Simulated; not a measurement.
# GaH5OSSi2: a spread of methods and bases

How do the results and run time of GaH5OSSi2 respond when the settings are drawn wide?

The runs use an electronic-structure code, Gaussian basis; the settings change from run to run.

**1. The geometry**

The structure was relaxed beforehand with PBE0-D4 in a triple-zeta def2 set.

SMILES `[SiH3][Ga]1[O][SiH2][S]1`, 10 atoms, charge 0, spin multiplicity 1.

Atoms are counted from 1 here; the program's logs count them from 0.

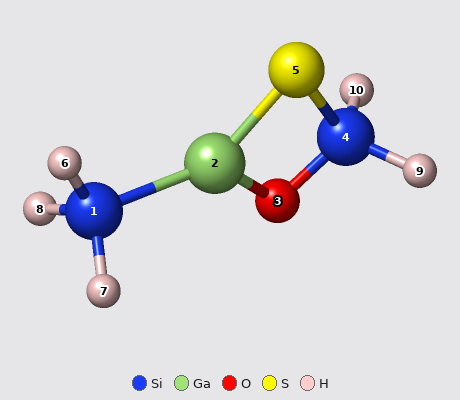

The structure; silicon blue, gallium green, oxygen red, sulfur yellow, hydrogen pink; atoms are numbered from 1 in the order of the file.

**2. wB97X-V/pcseg-2**

Options: a point charge of 0.50 e beside it.

in.yaml reads:

```yaml
crystal:
  periodic: [false, false, false]
  atoms:
    - {symbol: Si, position_ang: [-2.330595, -0.894650, -0.261703]}
    - {symbol: Ga, position_ang: [-0.187250, 0.141975, -0.101743]}
    - {symbol: O, position_ang: [1.370823, -0.563546, 0.565943]}
    - {symbol: Si, position_ang: [2.318410, 0.757453, 0.310561]}
    - {symbol: S, position_ang: [0.827125, 2.059918, -0.565719]}
    - {symbol: H, position_ang: [-3.299017, 0.064063, -0.848940]}
    - {symbol: H, position_ang: [-2.774878, -1.294562, 1.097578]}
    - {symbol: H, position_ang: [-2.220550, -2.096447, -1.126970]}
    - {symbol: H, position_ang: [2.864165, 1.329374, 1.567219]}
    - {symbol: H, position_ang: [3.431775, 0.496432, -0.636225]}
basis:
  gaussian: {orbitals: pcseg-2, point_charges: [{charge: 0.50, position_ang: [6.099, -0.550, 0.709]}]}
hamiltonian: {xc: {name: wB97X-V}}
output: {forces: true}
```

On the command line:

```sh
> dft run in.yaml --threads 2 --pin off --events-out ev --progress --plain --max-ram 22528MiB --backend cpu
```

Log:

```text
Functional definition: wB97X-V
  name "wB97X-V"
  cite "Mardirossian & Head-Gordon, Phys. Chem. Chem. Phys. 16, 9904 (2014) doi:10.1039/C3CP54374A"
  cite "Becke, J. Chem. Phys. 107, 8554 (1997) doi:10.1063/1.475007"
  cite "Vydrov & Van Voorhis, J. Chem. Phys. 133, 244103 (2010) doi:10.1063/1.3521275"
  parameter omega = 0.3/bohr
  parameter cx = 0.167
  parameter cx1 = 0.603
  parameter cx2 = 1.194
  parameter css0 = 0.556
  parameter css1 = -0.257
  parameter cos0 = 1.219
  parameter cos1 = -1.850
  parameter b = 6.0
  parameter c = 0.01
  exchange = spin_sum(e_x_unif_sr(omega)*poly(b97_u_x, 1 - cx, cx1, cx2)) + cx*exact_x_sr(omega) + exact_x_lr(omega)
  correlation = spin_sum(e_c_pw_same_spin*poly(b97_u_same, css0, css1))
      + integral(e_c_pw_opposite_spin*poly(b97_u_opposite, cos0, cos1)) + vv10(b, c)
1573 factors; their error is unknown
332 factors; integrals over basis functions are off by at most 1.9e-5 eV
mean field evaluation 1: about -81087.7104 eV, gradient 5.9e1 eV
mean field evaluation 2: about -81081.9857 eV, gradient 8.3e1 eV
mean field evaluation 4: about -81094.0210 eV, gradient 3.6e0 eV
mean field evaluation 8: about -81094.0541 eV, gradient 4.9e-2 eV
mean field evaluation 16: about -81094.3133 eV, gradient 5.9e-5 eV
mean field -81094.31328167 eV, -2980.1610454017 hartree, gradient 5.9e-5 eV, S^2 0.000000; 0 other end points of the search recorded, 0 dependent functions left out
the calculation of the forces begins
reference -81094.31327851 eV, -2980.1610452855 hartree; 44, 44 occupied and 201, 201 virtual orbitals, 1573 factors
Total energy: -81094.31327851 eV, -2980.1610452855 hartree
Atom 0 at    -2.330595    -0.894650    -0.261703 Å, force    -0.181674    -0.075028    -0.012025 eV/Å
Atom 1 at    -0.187250     0.141975    -0.101743 Å, force    -0.234746     0.006214    -0.054376 eV/Å
Atom 2 at     1.370823    -0.563546     0.565943 Å, force     0.297228     0.118216    -0.028511 eV/Å
Atom 3 at     2.318410     0.757453     0.310561 Å, force    -0.556507     0.254154    -0.029597 eV/Å
Atom 4 at     0.827125     2.059918    -0.565719 Å, force     0.258593    -0.255927     0.128022 eV/Å
Atom 5 at    -3.299017     0.064063    -0.848940 Å, force     0.086530    -0.026698     0.029703 eV/Å
Atom 6 at    -2.774878    -1.294562     1.097578 Å, force     0.065842     0.037049    -0.059214 eV/Å
Atom 7 at    -2.220550    -2.096447    -1.126970 Å, force     0.040629     0.073567     0.042752 eV/Å
Atom 8 at     2.864165     1.329374     1.567219 Å, force     0.108251    -0.070464    -0.036469 eV/Å
Atom 9 at     3.431775     0.496432    -0.636225 Å, force     0.151866    -0.069828     0.038440 eV/Å
Dipole moment:    -0.731017    -0.201785    -0.064063 e Å
```

Wall time 22 s (2 threads of AMD EPYC 7R13, shared host); peak memory 1.1 GiB.

Largest force 0.613 eV/Å, dipole 3.66 D.

**3. SPW92/6-31G**

Set apart from the defaults: a grid of angular degree 47.

in.yaml: that of step 2 with these lines changed.

```diff
@@ -14,4 +14,4 @@
 basis:
-  gaussian: {orbitals: pcseg-2, point_charges: [{charge: 0.50, position_ang: [6.099, -0.550, 0.709]}]}
-hamiltonian: {xc: {name: wB97X-V}}
+  gaussian: {orbitals: 6-31G, final_grid: {core_spheres: 20, valence_spheres: 16, degree: 47}}
+hamiltonian: {xc: {name: SPW92}}
 output: {forces: true}
```

The command is unchanged.

Log:

```text
Functional definition: SPW92
  name "SPW92"
  cite "Dirac, Proc. Camb. Phil. Soc. 26, 376 (1930) doi:10.1017/S0305004100016108"
  cite "Slater, Phys. Rev. 81, 385 (1951) doi:10.1103/PhysRev.81.385"
  cite "Perdew & Wang, Phys. Rev. B 45, 13244 (1992) doi:10.1103/PhysRevB.45.13244"
  exchange = slater_x
  correlation = pw_c
1239 factors; their error is unknown
mean field evaluation 1: about -80879.2060 eV, gradient 6.7e1 eV
mean field evaluation 2: about -80736.0928 eV, gradient 2.0e2 eV
mean field evaluation 4: about -80885.6765 eV, gradient 2.5e1 eV
mean field evaluation 8: about -80887.6557 eV, gradient 2.2e-1 eV
mean field evaluation 16: about -80887.5701 eV, gradient 1.4e-4 eV
mean field -80887.57009439 eV, -2972.5633734045 hartree, gradient 4.7e-5 eV, S^2 0.000000; 0 other end points of the search recorded, 0 dependent functions left out
the calculation of the forces begins
reference -80887.57014330 eV, -2972.5633752021 hartree; 44, 44 occupied and 43, 43 virtual orbitals, 1239 factors
Total energy: -80887.57014330 eV, -2972.5633752021 hartree
Atom 0 at    -2.330595    -0.894650    -0.261703 Å, force     0.660100     0.319046     0.048352 eV/Å
Atom 1 at    -0.187250     0.141975    -0.101743 Å, force    -1.033329    -1.063296     0.136826 eV/Å
Atom 2 at     1.370823    -0.563546     0.565943 Å, force    -2.140403    -2.259532     0.302740 eV/Å
Atom 3 at     2.318410     0.757453     0.310561 Å, force     3.149237     1.558478     0.222099 eV/Å
Atom 4 at     0.827125     2.059918    -0.565719 Å, force    -0.741910     1.472252    -0.747813 eV/Å
Atom 5 at    -3.299017     0.064063    -0.848940 Å, force    -0.315107     0.315199    -0.192010 eV/Å
Atom 6 at    -2.774878    -1.294562     1.097578 Å, force    -0.144356    -0.124535     0.445120 eV/Å
Atom 7 at    -2.220550    -2.096447    -1.126970 Å, force     0.037673    -0.388614    -0.286475 eV/Å
Atom 8 at     2.864165     1.329374     1.567219 Å, force     0.159635     0.238932     0.441423 eV/Å
Atom 9 at     3.431775     0.496432    -0.636225 Å, force     0.368461    -0.067932    -0.370262 eV/Å
Dipole moment:    -0.349978    -0.197135    -0.015716 e Å
```

Run time: 1.9 s. Hardware: 2 threads of AMD EPYC 7R13, shared host.

Largest force 3.521 eV/Å, dipole 1.93 D.

**4. RPA/ANO-RCC-VTZP**

Set apart from the defaults: a point charge of 1.00 e beside it, high accuracy.

in.yaml: that of step 3 with these lines changed.

```diff
@@ -14,4 +14,5 @@
 basis:
-  gaussian: {orbitals: 6-31G, final_grid: {core_spheres: 20, valence_spheres: 16, degree: 47}}
-hamiltonian: {xc: {name: SPW92}}
-output: {forces: true}
+  gaussian: {orbitals: ANO-RCC-VTZP, point_charges: [{charge: 1.00, position_ang: [7.486, -0.909, -0.150]}]}
+hamiltonian: {xc: {name: r2SCAN}}
+correlation: {method: rpa}
+accuracy: high
```

The command is unchanged.

Log:

```text
Functional definition: r2SCAN
  name "r2SCAN"
  cite "Furness, Kaplan, Ning, Perdew & Sun, J. Phys. Chem. Lett. 11, 8208 (2020) doi:10.1021/acs.jpclett.0c02405"
  cite "Furness, Kaplan, Ning, Perdew & Sun, J. Phys. Chem. Lett. 11, 9248 (2020) doi:10.1021/acs.jpclett.0c03077"
  parent r2scan
  parameter k0 = 0.174
  parameter k1 = 0.065
  parameter a1 = 4.9479
  exchange = r2scan_x(k0 = k0, k1 = k1, a1 = a1)
  correlation = r2scan_c
4550 factors; integrals over basis functions are off by at most 4.5e-9 eV
mean field evaluation 1: about -81672.6927 eV, gradient 7.1e1 eV
mean field evaluation 2: about -81672.6824 eV, gradient 7.1e1 eV
mean field evaluation 4: about -81679.2242 eV, gradient 2.9e1 eV
mean field evaluation 8: about -81681.3435 eV, gradient 7.0e-1 eV
mean field evaluation 16: about -81681.3422 eV, gradient 1.2e-3 eV
mean field -81681.34224119 eV, -3001.7339617615 hartree, gradient 9.9e-8 eV, S^2 0.000000; 0 other end points of the search recorded, 0 dependent functions left out
25 core orbitals not correlated: weight in the atoms' cores, before any rotation towards them, 1.000 or more for the frozen orbitals, at most 0.000 for the correlated occupied ones
reference -81576.62004232 eV, -2997.8854919363 hartree; 19, 19 occupied and 201, 201 virtual orbitals, 4550 factors
Total energy: -81621.60813233 eV, -2999.5387737500 hartree
Relativity: scalar
```

It took 3.6 min on 2 threads of AMD EPYC 7R13, shared host; peak memory 2.3 GiB.

**5. RPA/def2-SVPD**

Set apart from the defaults: finite nuclei.

in.yaml: that of step 4 with these lines changed.

```diff
@@ -14,5 +14,4 @@
 basis:
-  gaussian: {orbitals: ANO-RCC-VTZP, point_charges: [{charge: 1.00, position_ang: [7.486, -0.909, -0.150]}]}
-hamiltonian: {xc: {name: r2SCAN}}
+  gaussian: {orbitals: def2-SVPD, nuclear_model: gaussian}
+hamiltonian: {xc: {name: HF}}
 correlation: {method: rpa}
-accuracy: high
```

Same command.

Log:

```text
Functional definition: HF
  name "HF"
  cite "Fock, Z. Phys. 61, 126 (1930) doi:10.1007/BF01340294"
  parent pbe
  exchange = exact_x
  correlation = 0
1682 factors; integrals over basis functions are off by at most 9.9e-4 eV
mean field evaluation 1: about -80974.7558 eV, gradient 4.4e1 eV
mean field evaluation 2: about -80974.8138 eV, gradient 4.4e1 eV
mean field evaluation 4: about -80979.3794 eV, gradient 4.2e0 eV
mean field evaluation 8: about -80979.4677 eV, gradient 2.9e-1 eV
mean field -80979.46822998 eV, -2975.9405675969 hartree, gradient 8.8e-7 eV, S^2 0.000000; 0 other end points of the search recorded, 0 dependent functions left out
25 core orbitals not correlated: weight in the atoms' cores, before any rotation towards them, 1.000 or more for the frozen orbitals, at most 0.000 for the correlated occupied ones
reference -80979.46822998 eV, -2975.9405675969 hartree; 19, 19 occupied and 132, 132 virtual orbitals, 1682 factors
Total energy: -81002.13066462 eV, -2976.7733967087 hartree
```

Wall time 8 s (2 threads of AMD EPYC 7R13, shared host).

**6. B2GP-PLYP/STO-3G**

This run has relativity set to none, high accuracy, the search for lower states set to off.

in.yaml: that of step 5 with these lines changed.

```diff
@@ -14,4 +14,5 @@
 basis:
-  gaussian: {orbitals: def2-SVPD, nuclear_model: gaussian}
-hamiltonian: {xc: {name: HF}}
-correlation: {method: rpa}
+  gaussian: {orbitals: STO-3G}
+hamiltonian: {xc: {name: B2GP-PLYP}, pseudopotentials: {relativity: none}}
+accuracy: high
+scf: {lower_state_search: off}
```

Launched as before.

Log:

```text
Functional definition: B2GP-PLYP
  name "B2GP-PLYP"
  cite "Karton, Tarnopolsky, Lamère, Schatz & Martin, J. Phys. Chem. A 112, 12868 (2008) doi:10.1021/jp801805p"
  cite "Becke, Phys. Rev. A 38, 3098 (1988) doi:10.1103/PhysRevA.38.3098"
  cite "Lee, Yang & Parr, Phys. Rev. B 37, 785 (1988) doi:10.1103/PhysRevB.37.785"
  parameter a = 0.65
  parameter c = 0.36
  exchange = (1 - a)*b88_x + a*exact_x
  correlation = (1 - c)*lyp_c + c*(mp2_os + mp2_ss)
these checks for a lower state are left out or cut short: stability, starts, cluster_reference, orbital_swaps, neighbouring_geometries, increment
1050 factors; integrals over basis functions are off by at most 3.6e-8 eV
mean field evaluation 1: about -80041.3860 eV, gradient 1.7e2 eV
mean field evaluation 2: about -80041.4698 eV, gradient 1.7e2 eV
mean field evaluation 4: about -80113.4421 eV, gradient 3.3e1 eV
mean field evaluation 8: about -80118.5863 eV, gradient 8.2e-1 eV
mean field evaluation 16: about -80118.6172 eV, gradient 2.8e-2 eV
mean field evaluation 32: about -80118.6172 eV, gradient 1.5e-5 eV
mean field -80118.61718794 eV, -2944.3048753076 hartree, gradient 5.6e-8 eV, S^2 0.000000; 0 other end points of the search recorded, 0 dependent functions left out
25 core orbitals not correlated: weight in the atoms' cores, before any rotation towards them, 0.999 or more for the frozen orbitals, at most 0.000 for the correlated occupied ones
reference -80118.61720677 eV, -2944.3048759995 hartree; 19, 19 occupied and 11, 11 virtual orbitals, 1050 factors
second order -8.03091787 eV of doubles, -0.00000000 eV of singles
Total energy: -80121.50833720 eV, -2944.4111230832 hartree
Checks for a lower state left out: stability, starts, cluster_reference, orbital_swaps, neighbouring_geometries, increment
```

It took 3.2 s on 2 threads of AMD EPYC 7R13, shared host.

[end of part 1 of 2]
